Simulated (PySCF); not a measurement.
**CH₂ClF: electronic excitations at several levels of theory**

How much do the electronic excitations of CH₂ClF (`FCCl`) depend on the level of theory, and what does each level cost?

Programs: PySCF 2.14.0, with density-fitted response routines of our own. Each step states its level of theory. These are calculated values for one molecule in the gas phase, unless marked as measured. Atoms count from 0, in the outputs and in this text.

**The experiment to reproduce.**

NIST CCCBDB Release 22 (SRD 101), experimental dipoles reports, for the gas: dipole moment 1.82 D.

NIST CCCBDB Release 22 (SRD 101), experimental polarizabilities reports, for the gas: polarisability 4.509 Å³.

The results are compared with them further down.

## (1) The starting structure

5 atoms, charge 0, multiplicity 1; geometry from: MMFF94s.

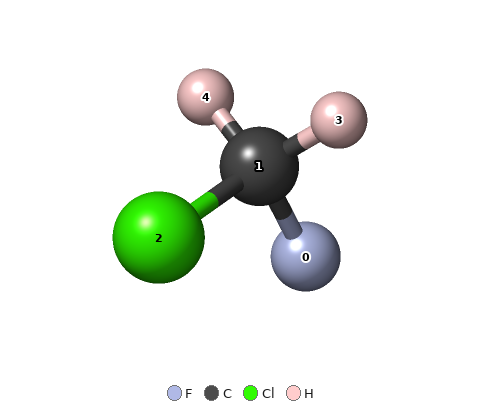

As it starts; fluorine light blue, carbon dark grey, chlorine green, hydrogen pink, atoms numbered.

## (2) Geometry optimisation at PBE0-D3(BJ)/def2-SVP

The job: settings as JSON, then the geometry in Å.

```
{"job": {"xc": "PBE0", "basis": "def2-SVP", "d3": "d3bj", "grid": 1, "kind": "geom"}, "charge": 0, "multiplicity": 1}
F     -0.763945     1.108779    -0.119212
C     -0.105143    -0.070165     0.010970
Cl     1.635804     0.208915    -0.062192
H     -0.363496    -0.514413     0.974995
H     -0.403221    -0.733116    -0.804562
```

Output:

```text
step   0  E = -598.79414659  max force = 0.013656
step   1  E = -598.78867530  max force = 0.048996
step   2  E = -598.79252084  max force = 0.031157
step   3  E = -598.79450471  max force = 0.004275
step   4  E = -598.79456538  max force = 0.001445
step   5  E = -598.79456975  max force = 0.000448
optimisation converged
```

Wall time 3.9 s (1 thread, shared host).

The steps of the relaxation: (the energy doesn't fall at every step)

| step | energy from step 0 (eV) | largest force component (eV/Å) |
| --- | --- | --- |
| 0 | 0.0000 | 0.7022 |
| 1 | 0.1489 | 2.5195 |
| 2 | 0.0442 | 1.6022 |
| 3 | -0.0097 | 0.2198 |
| 4 | -0.0114 | 0.0743 |
| 5 | -0.0115 | 0.0230 |

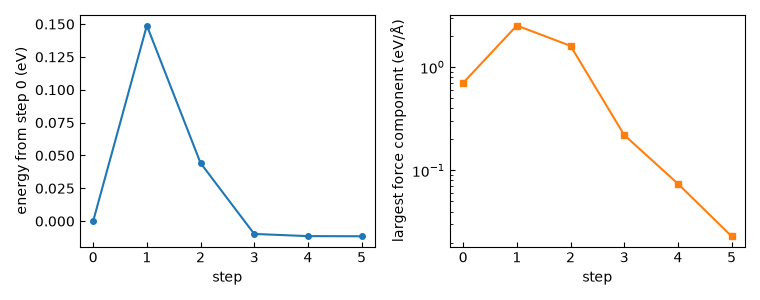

Energy and largest force along the relaxation.

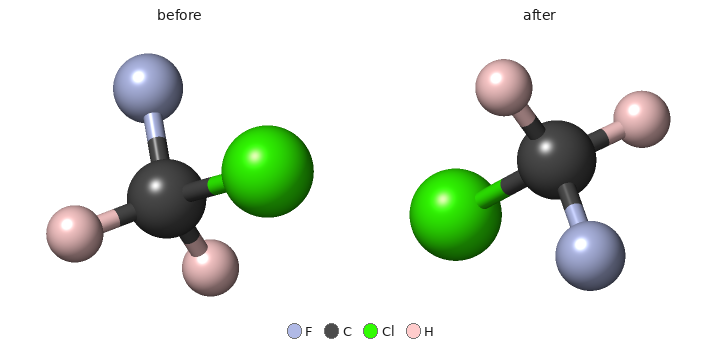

The geometry before (left) and after (right).

Distances of close pairs at the start and the end, largest changes first:

```
  bond  before (Å)  after (Å)  change (Å)
 F0–C1       1.357      1.345      -0.011
C1–Cl2       1.765      1.773      +0.009
 C1–H4       1.092      1.100      +0.007
 C1–H3       1.092      1.100      +0.007
```

The end geometry stands in the next job.

```csv
at the end point,value
point group (found at 0.08 Å tolerance),Cs
"rotational constants (GHz, main isotopes)","42.931, 5.676, 5.184"
dipole moment (D),1.82
```

## (3) Ultraviolet spectrum: PBE0/def2-SVPD

The job: settings as JSON, then the geometry in Å.

```
{"job": {"kind": "uv", "xc": "PBE0", "basis": "def2-SVPD", "ip": true}, "charge": 0, "multiplicity": 1}
F      0.972312    -0.946272     0.079567
C      0.106063     0.079063    -0.010536
Cl    -1.570248    -0.491840     0.085365
H      0.265360     0.775297     0.825678
H      0.226827     0.583861    -0.980099
```

With the program's defaults for keys left out, this is: TDDFT PBE0/def2-SVPD, vertical, gas phase, core orbitals frozen in the response.

Output:

```text
coarse grid: 5040 points
cycle   1  E = -598.7126463093  dE =  2.158e-01  |g| = 4.372e-01  |ddm| = 2.358e+00
cycle   2  E = -598.6734407655  dE =  3.921e-02  |g| = 6.479e-01  |ddm| = 8.719e-01
cycle   3  E = -598.7505747458  dE = -7.713e-02  |g| = 3.154e-02  |ddm| = 5.160e-01
cycle   4  E = -598.7506967790  dE = -1.220e-04  |g| = 1.815e-02  |ddm| = 4.659e-02
cycle   5  E = -598.7507685703  dE = -7.179e-05  |g| = 3.926e-03  |ddm| = 2.123e-02
cycle   6  E = -598.7507721969  dE = -3.627e-06  |g| = 7.929e-04  |ddm| = 5.210e-03
final grid: 45304 points
cycle   7  E = -598.8140672407  dE = -1.087e-05  |g| = 4.368e-03  |ddm| = 2.011e-02
cycle   8  E = -598.8140645375  dE =  2.703e-06  |g| = 5.952e-03  |ddm| = 8.862e-03
cycle   9  E = -598.8140711349  dE = -6.597e-06  |g| = 5.016e-04  |ddm| = 4.707e-03
cycle  10  E = -598.8140711866  dE = -5.174e-08  |g| = 8.643e-05  |ddm| = 5.809e-04
cycle  11  E = -598.8140711877  dE = -1.099e-09  |g| = 3.703e-05  |ddm| = 1.154e-04
cycle  12  E = -598.8140711881  dE = -3.462e-10  |g| = 7.655e-06  |ddm| = 4.973e-05
converged SCF energy = -598.8140711881

Static polarisability (au): isotropic 29.920, principal 26.194 27.436 36.131

Singlet excitations
state   eV       nm        f      main configurations
  1   7.5022    165.3   0.00220   H->L 0.93
  2   8.0273    154.5   0.00337   H-1->L 0.93
  3   8.4047    147.5   0.00958   H->L+1 0.93
  4   8.9952    137.8   0.06378   H-1->L+1 0.94
  5   9.1268    135.8   0.00388   H->L+2 0.95
  6   9.4169    131.7   0.07492   H->L+3 0.98
  7   9.6697    128.2   0.01448   H-1->L+2 0.59, H-2->L 0.37
  8   9.8532    125.8   0.02980   H-3->L 0.67, H->L+4 0.15, H-1->L+3 0.13
  9   9.8811    125.5   0.01469   H-1->L+3 0.45, H-3->L 0.26, H->L+4 0.26
 10   9.9262    124.9   0.03636   H->L+4 0.54, H-1->L+3 0.42

Triplet excitations (Tamm-Dancoff, eV): 6.7707 7.2156 8.1766 8.6986
Vertical ionisation energy (delta-SCF) = 11.6603 eV
```

Run time: 6.4 s. Hardware: 1 thread, shared host.

The orbitals next to the gap, with their largest atomic shares:

```
orbital      eV                       atoms
 HOMO−3  -11.24  F0 54 %, C1 18 %, Cl2 14 %
 HOMO−2  -11.02  F0 43 %, Cl2 33 %, C1 16 %
 HOMO−1   -9.43    Cl2 86 %, C1 8 %, F0 5 %
   HOMO   -8.93   Cl2 74 %, C1 14 %, H4 5 %
   LUMO    0.26   Cl2 51 %, C1 27 %, H3 8 %
 LUMO+1    0.93   Cl2 42 %, C1 35 %, H4 8 %
 LUMO+2    1.66  Cl2 37 %, F0 25 %, H3 14 %
```

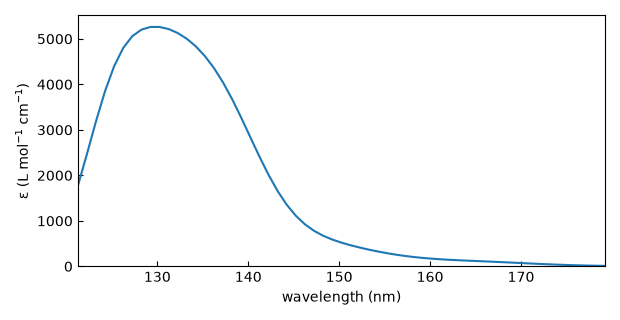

Absorption spectrum: each of the 10 states is a Gaussian band of 0.4 eV half-width at 1/e. Beyond the last state computed it falls off for lack of states.

Ground-state properties from the same run:

| property | computed | measured |
| --- | --- | --- |
| dipole moment (D) | 1.82 | 1.82 |
| polarisability (Å³) | 4.43 | 4.51 |
| HOMO–LUMO gap (eV) | 9.20 | – |
| −ε(HOMO) (eV) | 8.93 | – |

Measured: gas; NIST CCCBDB Release 22 (SRD 101), experimental dipoles; gas; NIST CCCBDB Release 22 (SRD 101), experimental polarizabilities.

## (4) Excited states and response: BHandHLYP/def2-SVPD

The job: settings as JSON, then the geometry in Å.

```
{"job": {"kind": "uv", "xc": "BHandHLYP", "basis": "def2-SVPD", "ip": true}, "charge": 0, "multiplicity": 1}
F      0.972312    -0.946272     0.079567
C      0.106063     0.079063    -0.010536
Cl    -1.570248    -0.491840     0.085365
H      0.265360     0.775297     0.825678
H      0.226827     0.583861    -0.980099
```

With the program's defaults for keys left out, this is: TDDFT BHandHLYP/def2-SVPD, vertical, gas phase, core orbitals frozen in the response.

Output:

```text
coarse grid: 5040 points
cycle   1  E = -598.9446051248  dE =  2.420e-01  |g| = 5.046e-01  |ddm| = 2.291e+00
cycle   2  E = -598.9391811805  dE =  5.424e-03  |g| = 5.668e-01  |ddm| = 9.209e-01
cycle   3  E = -598.9999084852  dE = -6.073e-02  |g| = 2.899e-02  |ddm| = 4.961e-01
cycle   4  E = -599.0000375709  dE = -1.291e-04  |g| = 1.842e-02  |ddm| = 4.494e-02
cycle   5  E = -599.0001105529  dE = -7.298e-05  |g| = 3.131e-03  |ddm| = 1.884e-02
cycle   6  E = -599.0001133040  dE = -2.751e-06  |g| = 3.951e-04  |ddm| = 5.026e-03
final grid: 45304 points
cycle   7  E = -599.0419616136  dE = -5.958e-06  |g| = 2.008e-03  |ddm| = 1.434e-02
cycle   8  E = -599.0419616564  dE = -4.282e-08  |g| = 2.052e-03  |ddm| = 3.720e-03
cycle   9  E = -599.0419624152  dE = -7.588e-07  |g| = 1.523e-04  |ddm| = 1.628e-03
cycle  10  E = -599.0419624200  dE = -4.788e-09  |g| = 6.323e-05  |ddm| = 2.263e-04
cycle  11  E = -599.0419624209  dE = -9.476e-10  |g| = 1.760e-05  |ddm| = 8.530e-05
converged SCF energy = -599.0419624209

Static polarisability (au): isotropic 29.125, principal 25.524 26.636 35.214

Singlet excitations
state   eV       nm        f      main configurations
  1   7.7734    159.5   0.00177   H->L 0.61, H->L+1 0.24
  2   8.2488    150.3   0.00334   H-1->L 0.62, H-1->L+1 0.24
  3   8.8315    140.4   0.01552   H->L+1 0.67, H->L 0.28
  4   9.3926    132.0   0.07673   H-1->L+1 0.71, H-1->L 0.24
  5   9.6450    128.5   0.00500   H->L+3 0.81
  6   9.8776    125.5   0.09198   H->L+2 0.95
  7  10.2085    121.5   0.01944   H-1->L+3 0.56, H-2->L 0.29
  8  10.2625    120.8   0.07250   H->L+4 0.36, H->L+5 0.25, H-1->L+2 0.17
  9  10.3455    119.8   0.00876   H-1->L+2 0.81
 10  10.7003    115.9   0.00359   H->L+5 0.29, H-3->L 0.27, H->L+4 0.18

Triplet excitations (Tamm-Dancoff, eV): 7.0196 7.4165 8.5833 8.9868
Vertical ionisation energy (delta-SCF) = 11.7583 eV
```

Run time: 6.2 s. Hardware: 1 thread, shared host.

This run: HOMO -10.28 eV, LUMO 0.96 eV; lowest singlet 7.77 eV.

## (5) Ultraviolet spectrum: CAM-B3LYP/def2-SVPD

The job: settings as JSON, then the geometry in Å.

```
{"job": {"kind": "uv", "xc": "CAM-B3LYP", "basis": "def2-SVPD", "ip": true}, "charge": 0, "multiplicity": 1}
F      0.972312    -0.946272     0.079567
C      0.106063     0.079063    -0.010536
Cl    -1.570248    -0.491840     0.085365
H      0.265360     0.775297     0.825678
H      0.226827     0.583861    -0.980099
```

With the program's defaults for keys left out, this is: TDDFT CAM-B3LYP/def2-SVPD, vertical, gas phase, core orbitals frozen in the response.

Output:

```text
coarse grid: 5040 points
cycle   1  E = -598.9506006878  dE =  2.412e-01  |g| = 5.233e-01  |ddm| = 2.307e+00
cycle   2  E = -598.9303679200  dE =  2.023e-02  |g| = 6.603e-01  |ddm| = 9.844e-01
cycle   3  E = -599.0093526923  dE = -7.898e-02  |g| = 3.964e-02  |ddm| = 5.373e-01
cycle   4  E = -599.0095771949  dE = -2.245e-04  |g| = 2.295e-02  |ddm| = 5.594e-02
cycle   5  E = -599.0096865726  dE = -1.094e-04  |g| = 3.172e-03  |ddm| = 2.209e-02
cycle   6  E = -599.0096898213  dE = -3.249e-06  |g| = 4.504e-04  |ddm| = 6.109e-03
final grid: 45304 points
cycle   7  E = -599.0752616890  dE = -1.028e-05  |g| = 2.850e-03  |ddm| = 1.609e-02
cycle   8  E = -599.0752612897  dE =  3.993e-07  |g| = 3.349e-03  |ddm| = 4.889e-03
cycle   9  E = -599.0752631821  dE = -1.892e-06  |g| = 2.280e-04  |ddm| = 2.375e-03
cycle  10  E = -599.0752631916  dE = -9.427e-09  |g| = 9.357e-05  |ddm| = 3.174e-04
cycle  11  E = -599.0752631936  dE = -1.998e-09  |g| = 2.595e-05  |ddm| = 1.200e-04
cycle  12  E = -599.0752631937  dE = -1.842e-10  |g| = 4.242e-06  |ddm| = 3.383e-05
converged SCF energy = -599.0752631937

Static polarisability (au): isotropic 29.942, principal 26.243 27.462 36.120

Singlet excitations
state   eV       nm        f      main configurations
  1   7.4966    165.4   0.00185   H->L 0.69, H->L+1 0.21
  2   7.9888    155.2   0.00247   H-1->L 0.69, H-1->L+1 0.21
  3   8.4676    146.4   0.01340   H->L+1 0.73, H->L 0.22
  4   9.0413    137.1   0.07313   H-1->L+1 0.75, H-1->L 0.19
  5   9.2383    134.2   0.00519   H->L+3 0.79, H->L+4 0.09
  6   9.5174    130.3   0.08287   H->L+2 0.95
  7   9.7912    126.6   0.01785   H-1->L+3 0.46, H-2->L 0.41
  8   9.9007    125.2   0.07450   H->L+4 0.55, H-1->L+2 0.12, H->L+3 0.10
  9   9.9855    124.2   0.00573   H-1->L+2 0.86
 10  10.0704    123.1   0.00039   H-3->L 0.68, H->L+5 0.14

Triplet excitations (Tamm-Dancoff, eV): 6.7853 7.2020 8.2439 8.7858
Vertical ionisation energy (delta-SCF) = 11.7935 eV
```

Wall time 7.7 s (1 thread, shared host).

This run: HOMO -10.36 eV, LUMO 1.09 eV; lowest singlet 7.50 eV.

## (6) TDDFT and polarisability: wB97X-D/def2-SVPD

The job: settings as JSON, then the geometry in Å.

```
{"job": {"kind": "uv", "xc": "wB97X-D", "basis": "def2-SVPD", "ip": true}, "charge": 0, "multiplicity": 1}
F      0.972312    -0.946272     0.079567
C      0.106063     0.079063    -0.010536
Cl    -1.570248    -0.491840     0.085365
H      0.265360     0.775297     0.825678
H      0.226827     0.583861    -0.980099
```

With the program's defaults for keys left out, this is: TDDFT wB97X-D/def2-SVPD, vertical, gas phase, core orbitals frozen in the response.

Output:

```text
coarse grid: 5040 points
cycle   1  E = -598.9298849738  dE =  2.395e-01  |g| = 5.410e-01  |ddm| = 2.273e+00
cycle   2  E = -598.9268863519  dE =  2.999e-03  |g| = 6.118e-01  |ddm| = 9.838e-01
cycle   3  E = -598.9947009757  dE = -6.781e-02  |g| = 4.115e-02  |ddm| = 5.345e-01
cycle   4  E = -598.9949777581  dE = -2.768e-04  |g| = 2.090e-02  |ddm| = 6.355e-02
cycle   5  E = -598.9950754232  dE = -9.767e-05  |g| = 3.078e-03  |ddm| = 2.163e-02
cycle   6  E = -598.9950792391  dE = -3.816e-06  |g| = 4.863e-04  |ddm| = 6.862e-03
final grid: 45304 points
cycle   7  E = -599.0650687298  dE = -5.174e-05  |g| = 5.393e-03  |ddm| = 6.542e-02
cycle   8  E = -599.0650692666  dE = -5.368e-07  |g| = 5.739e-03  |ddm| = 1.210e-02
cycle   9  E = -599.0650744858  dE = -5.219e-06  |g| = 4.181e-04  |ddm| = 3.753e-03
cycle  10  E = -599.0650745312  dE = -4.541e-08  |g| = 2.213e-04  |ddm| = 1.063e-03
cycle  11  E = -599.0650745419  dE = -1.072e-08  |g| = 4.163e-05  |ddm| = 3.737e-04
cycle  12  E = -599.0650745424  dE = -4.782e-10  |g| = 9.729e-06  |ddm| = 5.984e-05
converged SCF energy = -599.0650745424

Static polarisability (au): isotropic 29.668, principal 26.034 27.219 35.751

Singlet excitations
state   eV       nm        f      main configurations
  1   7.6120    162.9   0.00187   H->L 0.81, H->L+1 0.11
  2   8.1133    152.8   0.00213   H-1->L 0.81, H-1->L+1 0.11
  3   8.7666    141.4   0.01502   H->L+1 0.82, H->L 0.11
  4   9.3443    132.7   0.08151   H-1->L+1 0.83, H-1->L 0.09
  5   9.5004    130.5   0.00656   H->L+3 0.74
  6   9.7708    126.9   0.10006   H->L+2 0.91
  7   9.9961    124.0   0.01851   H-2->L 0.41, H-1->L+3 0.41
  8  10.1392    122.3   0.07368   H->L+4 0.61, H->L+3 0.12, H-1->L+2 0.10
  9  10.1708    121.9   0.00015   H-3->L 0.75, H->L+4 0.10
 10  10.2659    120.8   0.00526   H-1->L+2 0.88

Triplet excitations (Tamm-Dancoff, eV): 6.9335 7.3554 8.6481 8.9471
Vertical ionisation energy (delta-SCF) = 11.7839 eV
```

It took 7.3 s on 1 thread, shared host.

Key values: HOMO -10.85 eV, LUMO 2.03 eV; lowest singlet 7.61 eV.

## (7) TDDFT and polarisability: LC-wPBE/def2-SVPD

The job: settings as JSON, then the geometry in Å.

```
{"job": {"kind": "uv", "xc": "LC-wPBE", "basis": "def2-SVPD", "ip": true}, "charge": 0, "multiplicity": 1}
F      0.972312    -0.946272     0.079567
C      0.106063     0.079063    -0.010536
Cl    -1.570248    -0.491840     0.085365
H      0.265360     0.775297     0.825678
H      0.226827     0.583861    -0.980099
```

Method: TDDFT LC-wPBE/def2-SVPD, vertical, gas phase, core orbitals frozen in the response.

Output:

```text
coarse grid: 5040 points
cycle   1  E = -598.7351714073  dE =  2.628e-01  |g| = 5.859e-01  |ddm| = 2.263e+00
cycle   2  E = -598.7479511576  dE = -1.278e-02  |g| = 6.057e-01  |ddm| = 1.046e+00
cycle   3  E = -598.8136072157  dE = -6.566e-02  |g| = 5.023e-02  |ddm| = 5.360e-01
cycle   4  E = -598.8140652000  dE = -4.580e-04  |g| = 2.297e-02  |ddm| = 7.072e-02
cycle   5  E = -598.8141998807  dE = -1.347e-04  |g| = 3.679e-03  |ddm| = 2.711e-02
cycle   6  E = -598.8142073028  dE = -7.422e-06  |g| = 7.128e-04  |ddm| = 9.865e-03
final grid: 45304 points
cycle   7  E = -598.9053307285  dE = -1.388e-05  |g| = 8.516e-03  |ddm| = 2.243e-02
cycle   8  E = -598.9053285395  dE =  2.189e-06  |g| = 9.521e-03  |ddm| = 1.070e-02
cycle   9  E = -598.9053423161  dE = -1.378e-05  |g| = 1.670e-04  |ddm| = 5.242e-03
cycle  10  E = -598.9053423245  dE = -8.425e-09  |g| = 7.098e-05  |ddm| = 3.691e-04
cycle  11  E = -598.9053423260  dE = -1.509e-09  |g| = 2.195e-05  |ddm| = 1.206e-04
cycle  12  E = -598.9053423262  dE = -1.771e-10  |g| = 5.335e-06  |ddm| = 4.084e-05
converged SCF energy = -598.9053423262

Static polarisability (au): isotropic 29.246, principal 25.684 26.866 35.189

Singlet excitations
state   eV       nm        f      main configurations
  1   7.7296    160.4   0.00084   H->L 0.53, H->L+1 0.23, H->L+4 0.09
  2   8.2270    150.7   0.00143   H-1->L 0.54, H-1->L+1 0.23, H-1->L+5 0.08
  3   9.0940    136.3   0.01538   H->L+1 0.59, H->L 0.27
  4   9.7242    127.5   0.09125   H-1->L+1 0.63, H-1->L 0.20
  5   9.7705    126.9   0.01300   H->L+3 0.48, H->L+5 0.24
  6  10.1162    122.6   0.13799   H->L+2 0.64, H-2->L 0.21
  7  10.3207    120.1   0.00759   H-2->L 0.30, H->L+2 0.30, H-1->L+3 0.23
  8  10.4286    118.9   0.05282   H-3->L 0.40, H->L+3 0.20, H->L+5 0.14
  9  10.4910    118.2   0.03098   H->L+5 0.28, H->L+4 0.17, H-3->L 0.17
 10  10.7001    115.9   0.00127   H-1->L+2 0.93

Triplet excitations (Tamm-Dancoff, eV): 6.9245 7.3345 8.7943 8.8973
Vertical ionisation energy (delta-SCF) = 11.9051 eV
```

Run time: 9.9 s. Hardware: 1 thread, shared host.

Key values: HOMO -11.80 eV, LUMO 2.26 eV; lowest singlet 7.73 eV.

## (8) Excited states and response: PBE0/6-31G*

The job: settings as JSON, then the geometry in Å.

```
{"job": {"kind": "uv", "xc": "PBE0", "basis": "6-31G*"}, "charge": 0, "multiplicity": 1}
F      0.972312    -0.946272     0.079567
C      0.106063     0.079063    -0.010536
Cl    -1.570248    -0.491840     0.085365
H      0.265360     0.775297     0.825678
H      0.226827     0.583861    -0.980099
```

Method: TDDFT PBE0/6-31G*, vertical, gas phase, core orbitals frozen in the response.

Output:

```text
coarse grid: 5040 points
cycle   1  E = -598.9831499534  dE =  2.461e-01  |g| = 5.069e-01  |ddm| = 1.993e+00
cycle   2  E = -598.9368125705  dE =  4.634e-02  |g| = 7.358e-01  |ddm| = 8.681e-01
cycle   3  E = -599.0326395405  dE = -9.583e-02  |g| = 3.151e-02  |ddm| = 4.784e-01
cycle   4  E = -599.0328663742  dE = -2.268e-04  |g| = 1.285e-02  |ddm| = 5.756e-02
cycle   5  E = -599.0329098044  dE = -4.343e-05  |g| = 4.056e-03  |ddm| = 2.087e-02
cycle   6  E = -599.0329136669  dE = -3.862e-06  |g| = 8.163e-04  |ddm| = 4.183e-03
final grid: 45304 points
cycle   7  E = -599.0197188753  dE = -8.119e-06  |g| = 5.314e-03  |ddm| = 9.867e-03
cycle   8  E = -599.0197145925  dE =  4.283e-06  |g| = 7.417e-03  |ddm| = 7.956e-03
cycle   9  E = -599.0197244886  dE = -9.896e-06  |g| = 3.797e-04  |ddm| = 4.382e-03
cycle  10  E = -599.0197245241  dE = -3.556e-08  |g| = 5.745e-05  |ddm| = 5.131e-04
cycle  11  E = -599.0197245246  dE = -5.045e-10  |g| = 2.169e-05  |ddm| = 6.206e-05
converged SCF energy = -599.0197245246

Static polarisability (au): isotropic 20.852, principal 16.826 16.933 28.795

Singlet excitations
state   eV       nm        f      main configurations
  1   7.7995    159.0   0.00001   H->L 0.99
  2   8.2874    149.6   0.00182   H-1->L 0.99
  3   9.8720    125.6   0.00410   H-3->L 0.98
  4  10.0112    123.8   0.01699   H->L+1 0.95
  5  10.1988    121.6   0.11044   H-2->L 0.70, H-1->L+1 0.23
  6  10.8877    113.9   0.14146   H-1->L+1 0.73, H-2->L 0.15
  7  10.8978    113.8   0.01006   H->L+2 0.93
  8  11.3162    109.6   0.07888   H->L+3 0.88, H-1->L+2 0.09
  9  11.6630    106.3   0.00012   H-1->L+3 1.00
 10  11.6954    106.0   0.00680   H-2->L+1 0.77, H-2->L+2 0.19

Triplet excitations (Tamm-Dancoff, eV): 6.9230 7.3475 8.6767 9.4105
```

Run time: 1.3 s. Hardware: 1 thread, shared host.

In short: HOMO -8.70 eV, LUMO 0.96 eV; lowest singlet 7.80 eV.

## (9) TDDFT and polarisability: PBE0/def2-SVP

The job: settings as JSON, then the geometry in Å.

```
{"job": {"kind": "uv", "xc": "PBE0", "basis": "def2-SVP"}, "charge": 0, "multiplicity": 1}
F      0.972312    -0.946272     0.079567
C      0.106063     0.079063    -0.010536
Cl    -1.570248    -0.491840     0.085365
H      0.265360     0.775297     0.825678
H      0.226827     0.583861    -0.980099
```

With the program's defaults for keys left out, this is: TDDFT PBE0/def2-SVP, vertical, gas phase, core orbitals frozen in the response.

Output:

```text
coarse grid: 5040 points
cycle   1  E = -598.6800562420  dE =  2.178e-01  |g| = 5.062e-01  |ddm| = 2.081e+00
cycle   2  E = -598.6329375282  dE =  4.712e-02  |g| = 7.284e-01  |ddm| = 8.694e-01
cycle   3  E = -598.7290837273  dE = -9.615e-02  |g| = 3.191e-02  |ddm| = 5.037e-01
cycle   4  E = -598.7292689654  dE = -1.852e-04  |g| = 1.246e-02  |ddm| = 4.734e-02
cycle   5  E = -598.7293011934  dE = -3.223e-05  |g| = 4.284e-03  |ddm| = 1.805e-02
cycle   6  E = -598.7293055170  dE = -4.324e-06  |g| = 7.600e-04  |ddm| = 4.268e-03
final grid: 45304 points
cycle   7  E = -598.7926140501  dE = -9.884e-06  |g| = 4.505e-03  |ddm| = 1.024e-02
cycle   8  E = -598.7926113877  dE =  2.662e-06  |g| = 6.057e-03  |ddm| = 7.311e-03
cycle   9  E = -598.7926181677  dE = -6.780e-06  |g| = 4.288e-04  |ddm| = 3.962e-03
cycle  10  E = -598.7926182075  dE = -3.977e-08  |g| = 4.879e-05  |ddm| = 5.373e-04
cycle  11  E = -598.7926182078  dE = -3.188e-10  |g| = 2.050e-05  |ddm| = 4.495e-05
converged SCF energy = -598.7926182078

Static polarisability (au): isotropic 20.056, principal 16.295 16.567 27.307

Singlet excitations
state   eV       nm        f      main configurations
  1   8.0483    154.1   0.00131   H->L 0.96
  2   8.5422    145.1   0.00310   H-1->L 0.96
  3   9.3814    132.2   0.02129   H->L+1 0.94
  4  10.0025    124.0   0.00382   H-1->L+1 0.89
  5  10.2481    121.0   0.00365   H-3->L 0.75, H->L+3 0.20
  6  10.3870    119.4   0.00739   H->L+3 0.76, H-3->L 0.21
  7  10.4309    118.9   0.03119   H->L+2 0.96
  8  10.5178    117.9   0.12152   H-2->L 0.60, H-1->L+3 0.29
  9  10.8483    114.3   0.00017   H-1->L+2 1.00
 10  11.2842    109.9   0.06438   H-2->L+1 0.48, H-1->L+3 0.37, H-2->L 0.10

Triplet excitations (Tamm-Dancoff, eV): 7.1639 7.6239 8.9949 9.0068
```

Wall time 1.4 s (1 thread, shared host).

This run: HOMO -8.58 eV, LUMO 1.29 eV; lowest singlet 8.05 eV.

[end of part 1 of 2]
